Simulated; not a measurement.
Consider MnAu4, space group I4/m.

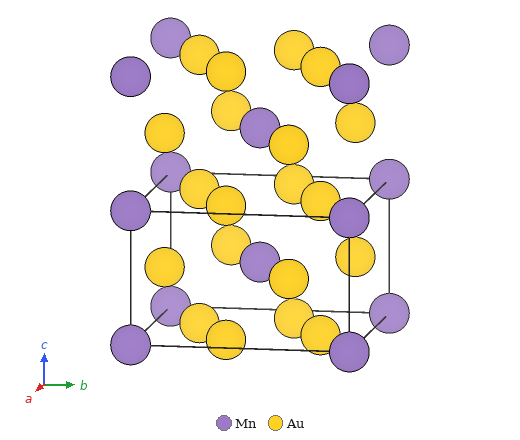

The structure (manganese light purple, gold yellow). 1×1×2 conventional cells are drawn. Some periodic images of atoms are drawn too.

```yaml
crystal:
  lattice:
    - [-3.26528, 3.26528, 2.00106]
    - [3.26528, -3.26528, 2.00106]
    - [3.26528, 3.26528, -2.00106]
  atoms:
    - { symbol: Mn, position: [0.00000, 0.00000, 0.00000] }
    - { symbol: Au, position: [0.60154, 0.79539, 0.39693] }
    - { symbol: Au, position: [0.79539, 0.39846, 0.19384] }
    - { symbol: Au, position: [0.20461, 0.60154, 0.80616] }
    - { symbol: Au, position: [0.39846, 0.20461, 0.60307] }
```

Level of theory: PBEsol; plane-wave spin-polarised DFT, collinear, default PAW files, self-consistent single point. Run with cutoff 420 eV, 14×14×14 k-mesh, Fermi-Dirac occupations, smearing width 0.1 eV, search for lower states off, initial order ferro +, supercell matrix ([1, 0, 0], [0, 1, 0], [0, 0, 1]), start orbitals atoms, PAW set soft 2, starting moments 3.5 0 0 0 0 μB. The run is spin-polarised. Functional: PBEsol. The cell is a computed entry of a database, at its computed volume; whether it is the phase that this substance takes at low temperature was not checked, so the results belong to this structure alone. The program's own search for lower states was off in the run that this rests on.

Q: What does the calculation give for the site moment?

The site moments add up to 4.10 μB, near the cell's 4.13 μB; the rest lies between the atoms. Symmetry leaves 2 kinds of site among the 5 atoms, and equivalent atoms carry values of equal size. Of the site moment by atom, the largest in size is 4.00 μB, on Mn1.

Site moment by atom:

```tsv
atom	site moment (μB)
Mn1	4.00
Au2	0.03
Au3	0.03
Au4	0.03
Au5	0.03
```

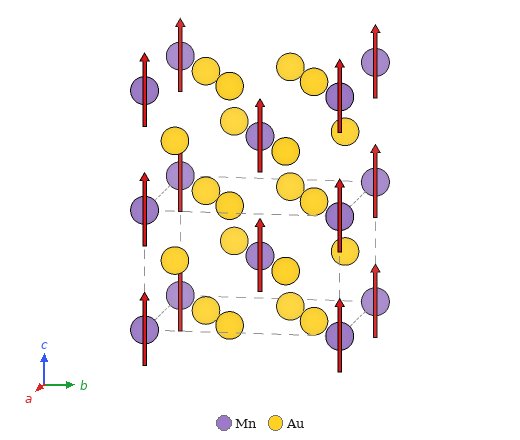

Site moment as arrows, the longest 4.00 μB. Up and down stand for the sign. Arrows give size and sign along the axis of quantisation, drawn up and down the page. 1×1×2 conventional cells are drawn.

Cost of the run (SCF, PBEsol, spin-polarised, MnAu4, 5 atoms, k-mesh 14×14×14, cutoff 420 eV): 96 s of wall time on 4 threads of Arm Neoverse V1, shared host.

[Logs and program files are shortened in this print: banners, set-up blocks, solver, clock and traceback lines can be left out without a mark of their own.]

[Logs are printed without paths, hosts, clocks, repeated set-up lines and the standing remarks that a program may print on its own settings, such as how far it seeks lower states.]

[Hosts, paths, dates, database ids (printed as entryN), source tags and the programs' standing remarks are cut or masked in the printed files.]

[Where a cell is said to come from a database of computed structures, the database is the Materials Project.]
